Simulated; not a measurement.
# Run report: Sr₃Co₃N₅, field-gradient calculation (part 1 of 3)

System: Sr₃Co₃N₅ (P-1, 22 atoms in the cell).
Method: DFT, PBE, plane-wave PAW, default files, scalar-relativistic, spin-polarised.

The structure derives from a Materials Project entry. Figures and captions count atoms from 1; the log counts them from 0 in places.

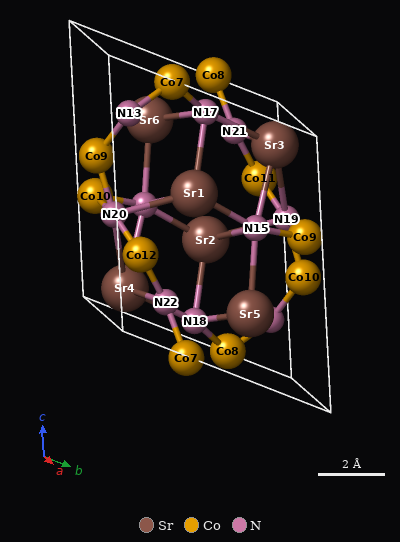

The structure as given in the input (ball-and-stick view of the cell of the calculation, seen slightly off an axis; atoms are numbered from 1 in the order of the input). An atom can appear more than once, as a periodic image.

## The input
```yaml
crystal:
  lattice:
    - [5.6261978633, 0.0, 0.0]
    - [-1.2637178661, 7.4204410872, 0.0]
    - [-2.0265034697, -3.3636236979, 7.4557747708]
  atoms:
    - { symbol: Sr, position: [0.771961, 0.426979, 0.596095] }
    - { symbol: Sr, position: [0.228039, 0.573021, 0.403905] }
    - { symbol: Sr, position: [0.666483, 0.854993, 0.885411] }
    - { symbol: Sr, position: [0.333517, 0.145007, 0.114589] }
    - { symbol: Sr, position: [0.69838, 0.685919, 0.228555] }
    - { symbol: Sr, position: [0.30162, 0.314081, 0.771445] }
    - { symbol: Co, position: [0.905874, 0.322738, 0.986311], spin: 4.0 }
    - { symbol: Co, position: [0.094126, 0.677262, 0.013689], spin: 4.0 }
    - { symbol: Co, position: [0.675809, 0.976681, 0.588071], spin: 4.0 }
    - { symbol: Co, position: [0.324191, 0.023319, 0.411929], spin: 4.0 }
    - { symbol: Co, position: [0.08317, 0.877659, 0.697215], spin: 4.0 }
    - { symbol: Co, position: [0.91683, 0.122341, 0.302785], spin: 4.0 }
    - { symbol: "N", position: [0.934599, 0.097443, 0.809333] }
    - { symbol: "N", position: [0.065401, 0.902557, 0.190667] }
    - { symbol: "N", position: [0.732031, 0.727161, 0.554006] }
    - { symbol: "N", position: [0.267969, 0.272839, 0.445994] }
    - { symbol: "N", position: [0.758716, 0.505507, 0.912291] }
    - { symbol: "N", position: [0.241284, 0.494493, 0.087709] }
    - { symbol: "N", position: [0.335913, 0.952372, 0.605429] }
    - { symbol: "N", position: [0.664087, 0.047628, 0.394571] }
    - { symbol: "N", position: [0.181446, 0.749014, 0.843604] }
    - { symbol: "N", position: [0.818554, 0.250986, 0.156396] }
magnetization:
  spin_polarized: true
kpoints:
  mp_grid: { grid: [5, 4, 4] }
scf:
  occupations: { method: fermi_dirac, width: 0.02 }
hamiltonian:
  xc: pbe
  pseudopotentials: { kind: paw }
output:
  forces: true
  stress: true
  populations: true
  efg:
    quadrupole_moments_barn: { Sr: 0.305, Co: 0.42, "N": 0.02044 }
    contact_densities: true
  write_density: true
  write_potential: true
  elf: true
  volumetric_format: npy
```

Command:
```bash
dft run input.yaml --threads 2 --pin off --max-ram 5120MiB --backend cpu --events-out ev --progress --plain --runs-dir out
```

## Log
```
Warning: where an SCF of this run starts from atoms to list the orders of its open shells, Co (sites 6, 7, 8, 9, 10, 11, from 0) starts with 3.00 μB on its 3d shell, in the place of the 4.00 μB that the deck gives it: its open shells can hold no more by Hund's first rule. To start from spheres of the given moment, type scf.initial_density.shell_occupations: []
Sr: output.efg is read without spin–orbit coupling, which moves field gradients at and beside such atoms by some per cent and up to a factor of two; PAW files take it under magnetization.noncollinear and magnetization.spin_orbit
Engine: dft, aarch64-unknown-linux-gnu
Pseudopotentials: kind: paw
Pseudopotential: Sr, paw, valence charge 10, recommended cutoff 420 eV (normal), Sr.paw
Pseudopotential: Co, paw, valence charge 17, recommended cutoff 420 eV (normal), Co.paw
Pseudopotential: N, paw, valence charge 5, recommended cutoff 420 eV (normal), N.paw
Functional definition: PBE
  parameter kappa = 0.804
  parameter beta = 0.06672455060314922
  exchange = pbe_x(kappa = kappa, mu = beta*pi^2/3)
  correlation = pbe_c(beta = beta)
Crystal: 22 atoms, lattice volume = 311.270 Å³
Basis set: ecut = 420 eV, 6101 PW (Γ), exchange–correlation on 80×108×120 points (8 copies of the dense FFT grid, shifted against one another)
Bands: 142, of which v1, the nominal top of the filled ones, is band 106 counted from 1 (105 counted from 0)
Symmetry: 2 space group operations
Space group: P-1 (ITA 2), of the structure as read, at distance tolerance 6.8e-5 Å
Magnetic group: BNS 2.4 (UNI 4), of the structure as read, at distance tolerance 6.8e-5 Å
k-points: 42 of 80
Non-local potential: Sr, projectors of the file, l = 0: 3, l = 1: 2, l = 2: 2
Non-local potential: Co, projectors of the file, l = 0: 3, l = 1: 2, l = 2: 3, l = 3: 1
Non-local potential: N, projectors of the file, l = 0: 2, l = 1: 2, l = 2: 1
PAW form: soft (Blöchl's): semilocal exchange-correlation on the pseudo side does not see the compensation charge
PAW one-centre angular grid: Sr, 110 points (default); XC on 64 Gauss nodes
PAW one-centre angular grid: Co, 590 points (default); XC on 64 Gauss nodes
PAW one-centre angular grid: N, 110 points (default); XC on 64 Gauss nodes
Initial density: superposition of atomic densities (chi_scale 0.1, normalization cell, long waves kept (reshape's long-wave potential 0.19 eV rms))
Starting moments: Σ|m| = 24 μB on 6 of 22 sites
Initial wavefunctions: pseudopotential atomic-orbital guess
Functional: x = pbe(κ = 0.804, μ = 0.2195149727645171), c = pbe(β = 0.06672455060314922)
SCF iter   1: F=—  HF=-55886.596568 eV  |F-HF|=—  |Δ(HF+E_count)|=         —  Δρ=1.63e-1 (↑1.63e-1 ↓4.22e-2)  dr2=1.03e2  dr2_m=2.14e1  M=9.510 μB ∫|m|=10.524 μB  β_m=0.30  ethr=3.10e-3  ⟨swp⟩=7.8  Hψ=56820  notcnv=0  defer=140
Mixer restart at iter 1: flushing history
preconditioner: auto → Kerker (q_TF=auto, 2.559 Å⁻¹)  [metal: Δε(μ)=0.002 eV  Ē_g=11.467 eV  σ=0.020 eV  W_gap=0.03  n_scr=86 (ndim 8)  ℏωp=25.9 eV  f_vac=0.000  D(μ)=15.80/eV (n_scr^D=142)]
spin=Collinear: Kerker preconditioning applied to the charge; magnetization (m = ρ↑ − ρ↓) channel mixes plain (no charge-response kernel on spin).
SCF iter   2: F=—  HF=-55867.351596 eV  |F-HF|=—  |Δ(HF+E_count)|=    1.92e1  Δρ=7.65e-2 (↑7.65e-2 ↓7.04e-2)  dr2=1.99e1  dr2_m=1.39e1  M=8.691 μB ∫|m|=9.335 μB  β_m=0.42  ethr=3.10e-3  ⟨swp⟩=3.0  Hψ=24884  notcnv=0  defer=1851
SCF iter   3: F=—  HF=-55866.967148 eV  |F-HF|=—  |Δ(HF+E_count)|=   3.84e-1  Δρ=5.92e-2 (↑5.92e-2 ↓5.46e-2)  dr2=5.99e0  dr2_m=8.79e0  M=6.731 μB ∫|m|=7.264 μB  β_m=0.44  ethr=3.10e-3  ⟨swp⟩=2.2  Hψ=20149  notcnv=0  defer=1979
SCF iter   4: F=—  HF=-55868.714712 eV  |F-HF|=—  |Δ(HF+E_count)|=    1.75e0  Δρ=4.74e-2 (↑1.51e-2 ↓4.74e-2)  dr2=5.40e0  dr2_m=1.99e0  M=4.261 μB ∫|m|=4.650 μB  β_m=0.66  ethr=2.82e-3  ⟨swp⟩=2.2  Hψ=17004  notcnv=0  defer=1979
SCF iter   5: F=—  HF=-55868.882885 eV  |F-HF|=—  |Δ(HF+E_count)|=   1.68e-1  Δρ=2.43e-2 (↑1.64e-2 ↓2.43e-2)  dr2=3.60e0  dr2_m=9.20e-2  M=3.114 μB ∫|m|=3.806 μB  β_m=0.56  ethr=2.55e-3  ⟨swp⟩=3.0  Hψ=24186  notcnv=0  defer=2008
SCF iter   6: F=—  HF=-55868.744554 eV  |F-HF|=—  |Δ(HF+E_count)|=   1.38e-1  Δρ=8.58e-3 (↑8.58e-3 ↓7.59e-3)  dr2=4.56e-1  dr2_m=5.42e-3  M=3.266 μB ∫|m|=3.946 μB  β_m=0.58  ethr=1.70e-3  ⟨swp⟩=2.1  Hψ=16904  notcnv=0  defer=2008
SCF iter   7: F=—  HF=-55868.826483 eV  |F-HF|=—  |Δ(HF+E_count)|=   8.19e-2  Δρ=5.00e-3 (↑5.00e-3 ↓2.81e-3)  dr2=1.15e-1  dr2_m=5.76e-3  M=3.293 μB ∫|m|=3.950 μB  β_m=0.79  ethr=2.15e-4  ⟨swp⟩=2.0  Hψ=17532  notcnv=0  defer=2007
SCF iter   8: F=—  HF=-55868.847335 eV  |F-HF|=—  |Δ(HF+E_count)|=         —  Δρ=1.42e-3 (↑1.29e-3 ↓1.42e-3)  dr2=1.78e-2  dr2_m=9.49e-4  M=3.183 μB ∫|m|=3.942 μB  β_m=0.79  ethr=5.43e-5  ⟨swp⟩=2.0  Hψ=21923  notcnv=0  defer=2007
Mixer restart at iter 8: flushing history
SCF iter   9: F=—  HF=-55868.854159 eV  |F-HF|=—  |Δ(HF+E_count)|=   6.82e-3  Δρ=1.31e-3 (↑1.31e-3 ↓1.11e-3)  dr2=1.11e-2  dr2_m=6.47e-4  M=3.172 μB ∫|m|=3.955 μB  β_m=0.71  ethr=8.41e-6  ⟨swp⟩=2.0  Hψ=21853  notcnv=0  defer=2007
SCF iter  10: F=—  HF=-55868.853303 eV  |F-HF|=—  |Δ(HF+E_count)|=   8.56e-4  Δρ=9.73e-4 (↑8.08e-4 ↓9.73e-4)  dr2=6.43e-3  dr2_m=6.05e-4  M=3.161 μB ∫|m|=3.964 μB  β_m=0.69  ethr=5.22e-6  ⟨swp⟩=2.0  Hψ=22051  notcnv=0  defer=2007
SCF iter  11: F=—  HF=-55868.853437 eV  |F-HF|=—  |Δ(HF+E_count)|=   1.33e-4  Δρ=6.33e-4 (↑6.33e-4 ↓3.75e-4)  dr2=2.08e-3  dr2_m=3.22e-4  M=3.149 μB ∫|m|=3.976 μB  β_m=0.71  ethr=3.03e-6  ⟨swp⟩=2.0  Hψ=16056  notcnv=0  defer=2007
SCF iter  12: F=—  HF=-55868.853771 eV  |F-HF|=—  |Δ(HF+E_count)|=   3.34e-4  Δρ=8.38e-4 (↑5.54e-4 ↓8.38e-4)  dr2=2.90e-3  dr2_m=4.56e-4  M=3.129 μB ∫|m|=3.996 μB  β_m=0.62  ethr=9.81e-7  ⟨swp⟩=2.0  Hψ=21809  notcnv=0  defer=2007
SCF iter  13: F=—  HF=-55868.853429 eV  |F-HF|=—  |Δ(HF+E_count)|=   3.43e-4  Δρ=2.58e-4 (↑2.21e-4 ↓2.58e-4)  dr2=2.52e-4  dr2_m=9.61e-5  M=3.120 μB ∫|m|=4.006 μB  β_m=0.75  ethr=9.81e-7  ⟨swp⟩=2.0  Hψ=16122  notcnv=0  defer=2007
SCF iter  14: F=—  HF=-55868.853397 eV  |F-HF|=—  |Δ(HF+E_count)|=   3.17e-5  Δρ=1.61e-4 (↑1.61e-4 ↓1.51e-4)  dr2=2.91e-5  dr2_m=6.20e-5  M=3.115 μB ∫|m|=4.015 μB  β_m=0.87  ethr=1.19e-7  ⟨swp⟩=2.0  Hψ=18174  notcnv=0  defer=2007
SCF iter  15: F=—  HF=-55868.853397 eV  |F-HF|=—  |Δ(HF+E_count)|=   3.67e-7  Δρ=6.65e-5 (↑6.65e-5 ↓3.95e-5)  dr2=2.67e-5  dr2_m=3.25e-6  M=3.111 μB ∫|m|=4.023 μB  β_m=0.94  ethr=1.37e-8  ⟨swp⟩=2.0  Hψ=18676  notcnv=0  defer=2007
SCF iter  16: F=—  HF=-55868.853402 eV  |F-HF|=—  |Δ(HF+E_count)|=   4.38e-6  Δρ=1.41e-4 (↑4.24e-5 ↓1.41e-4)  dr2=6.48e-5  dr2_m=7.65e-6  M=3.113 μB ∫|m|=4.023 μB  β_m=0.64  ethr=1.26e-8  ⟨swp⟩=2.0  Hψ=20829  notcnv=0  defer=2007  recentre
SCF iter  17: F=—  HF=-55868.853397 eV  |F-HF|=—  |Δ(HF+E_count)|=   4.22e-6  Δρ=4.46e-5 (↑4.46e-5 ↓4.35e-5)  dr2=2.61e-6  dr2_m=4.77e-6  M=3.113 μB ∫|m|=4.023 μB  β_m=0.25  ethr=1.26e-8  ⟨swp⟩=2.0  Hψ=20676  notcnv=0  defer=2007
SCF iter  18: F=—  HF=-55868.853397 eV  |F-HF|=—  |Δ(HF+E_count)|=   2.03e-7  Δρ=2.12e-5 (↑1.43e-5 ↓2.12e-5)  dr2=9.49e-7  dr2_m=6.40e-7  M=3.113 μB ∫|m|=4.025 μB  β_m=0.43  ethr=1.23e-9  ⟨swp⟩=2.0  Hψ=18255  notcnv=0  defer=2007
SCF iter  19: F=—  HF=-55868.853398 eV  |F-HF|=—  |Δ(HF+E_count)|=   3.65e-7  Δρ=2.21e-5 (↑2.21e-5 ↓1.93e-5)  dr2=8.00e-7  dr2_m=1.08e-6  M=3.111 μB ∫|m|=4.029 μB  β_m=0.67  ethr=4.48e-10  ⟨swp⟩=2.0  Hψ=20785  notcnv=0  defer=2007
SCF iter  20: F=—  HF=-55868.853398 eV  |F-HF|=—  |Δ(HF+E_count)|=   1.97e-7  Δρ=1.09e-5 (↑1.01e-5 ↓1.09e-5)  dr2=2.43e-7  dr2_m=2.76e-7  M=3.111 μB ∫|m|=4.028 μB  β_m=0.80  ethr=3.77e-10  ⟨swp⟩=2.0  Hψ=16186  notcnv=0  defer=2007
SCF iter  21: F=—  HF=-55868.853398 eV  |F-HF|=—  |Δ(HF+E_count)|=   3.61e-8  Δρ=2.35e-6 (↑2.35e-6 ↓1.62e-6)  dr2=3.55e-8  dr2_m=2.73e-9  M=3.111 μB ∫|m|=4.027 μB  β_m=0.90  ethr=1.15e-10  ⟨swp⟩=2.0  Hψ=17840  notcnv=0  defer=2007
SCF iter  22: F=-55868.853398 eV  HF=-55868.853398 eV  |F-HF|=4.72e-8  |Δ(HF+E_count)|=   1.57e-9  Δρ=2.26e-6 (↑1.80e-6 ↓2.26e-6)  dr2=4.85e-8  dr2_m=4.48e-10  M=3.111 μB ∫|m|=4.027 μB  ethr=1.68e-11  ⟨swp⟩=15.1  Hψ=92775  notcnv=0
SCF 1 converged in 22 iterations: F = -55868.853398 eV  dr2 = 4.85e-8
  greatest PAW one-centre occupation: 1.000 electrons in one spin orbital (limit 2), on the Co atom at site 11 (counted from 0), in its partial waves of l = 1
```

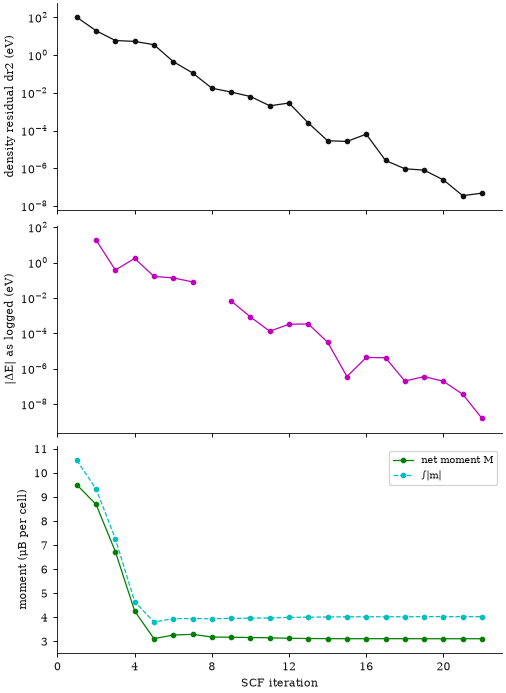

Convergence of the self-consistent field: density residual dr2, size of the energy change and magnetic moment against the SCF iteration. The residual comes down, with one marked jump up, by a factor of about 2.5, at step 16. The net moment goes from 9.5 to 3.1 μB per cell.

```
SCF converged after 22 iterations
Magnetization: 3.1113 μB (107.5556 up, 104.4444 down)
Absolute magnetization: 4.0296 μB (∫|ρ↑−ρ↓|, with the PAW one-centre terms)
Spin contamination: 0.2559 ħ² per cell (⟨S²⟩ above its minimum at these occupations)
Per-site moments (μB) at R_I (Å): [(0.0019682028957136353, 1.0087247779411492), (0.0019682028957137567, 1.0087247779411488), (0.0038806620558308673, 1.0422571248629462), (0.0038806620558311314, 1.0422571248629462), (0.002508717779881324, 1.0253338116141109), (0.0025087177798813224, 1.025333811614111), (0.7924540849772812, 0.7587710582030676), (0.7924540849772809, 0.758771058203067), (-0.15764686398279057, 0.7690157250665484), (-0.15764686398279068, 0.7690157250665489), (0.49137565156362234, 0.7673475273422993), (0.4913756515636224, 0.7673475273422994), (0.05782918838029208, 0.7690157250665484), (0.05782918838029197, 0.7690157250665489), (0.0046772618399289105, 0.7796686893534378), (0.004677261839928966, 0.7796686893534376), (0.07440326667821542, 0.7813299285660273), (0.07440326667821541, 0.7813299285660273), (0.007941692783846046, 0.7721815871276748), (0.007941692783846035, 0.772181587127675), (0.09005588235052467, 0.758771058203067), (0.09005588235052484, 0.7587710582030676)]
Free energy (F): -55868.853398 eV
Harris-Foulkes:  -55868.853398 eV  (|F-HF|=4.72e-8)
Internal energy: -55868.834403 eV  (E = F + TS)
E sigma→0 (E₀):  -55868.843900 eV
Entropy (-TS):   -0.018995 eV (-0.863 meV/atom)
Fermi energy:    11.675272 eV
--- Per-component energies (eV) ---
  E_band       = -2409.681952
  E_kinetic    = 5482.163779
  E_local      = -32159.101896  (includes V_loc(G=0)·N_el)
  E_nonlocal   = 4385.309611
  E_hartree    = 13093.458337
  E_xc         = -2597.019939
  E_vxc        = -2970.481261  (∫ρ·V_xc dr)
  E_paw        = -26511.675493  (= ΣΔE_a)
  E_vpaw       = -3334.480071  (= ΣTr[D̂ρ^β])
  E_aug_tail   = 0.001268  (compensation charges beyond the density's cutoff)
  E_ewald      = -17561.970069
  E_smearing   = -0.018995  (= −TS)
  E_closure    = -0.000000  (closes the sum)
  Σ components = -55868.853398   (vs F -55868.853398, Δ=0.00e0)
--- Forces (eV/Å), atoms counted from 1 ---
  atom   1  Sr    -0.05245909     0.03944615     0.03710815
  atom   2  Sr     0.05245909    -0.03944615    -0.03710815
  atom   3  Sr     0.05125217     0.01791125    -0.00763096
  atom   4  Sr    -0.05125217    -0.01791125     0.00763096
  atom   5  Sr     0.01030763     0.00985750     0.01397770
  atom   6  Sr    -0.01030763    -0.00985750    -0.01397770
  atom   7  Co     0.02332023     0.09752873     0.06770222
  atom   8  Co    -0.02332023    -0.09752873    -0.06770222
  atom   9  Co    -0.02148756    -0.01937682    -0.03136328
  atom  10  Co     0.02148756     0.01937682     0.03136328
  atom  11  Co    -0.06587192    -0.04174482     0.02446813
  atom  12  Co     0.06587192     0.04174482    -0.02446813
  atom  13  N     -0.04507546    -0.03775525    -0.12787212
  atom  14  N      0.04507546     0.03775525     0.12787212
  atom  15  N      0.04197121     0.14819026     0.07217717
  atom  16  N     -0.04197121    -0.14819026    -0.07217717
  atom  17  N      0.07746971     0.00014216     0.04193450
  atom  18  N     -0.07746971    -0.00014216    -0.04193450
  atom  19  N      0.07078106     0.05779876    -0.11971218
  atom  20  N     -0.07078106    -0.05779876     0.11971218
  atom  21  N     -0.10390173     0.01012937     0.04961836
  atom  22  N      0.10390173    -0.01012937    -0.04961836
  max |Σ_I F_I| component: 0.00e0 eV/Å
--- Stress (GPa, compression-positive) ---
       -1.592347      -0.149415      -0.023737
       -0.149415      -1.807339       0.217206
       -0.023737       0.217205      -1.534152
  P = ⅓ Tr σ = -1.6446 GPa (-16.446 kbar)
```

The run behind this (22 atoms in its input) needed 8.2 min of wall time on 2 threads of Arm Neoverse V1, with a peak memory of 2.5 GiB. The host was shared, and the program was a development build.
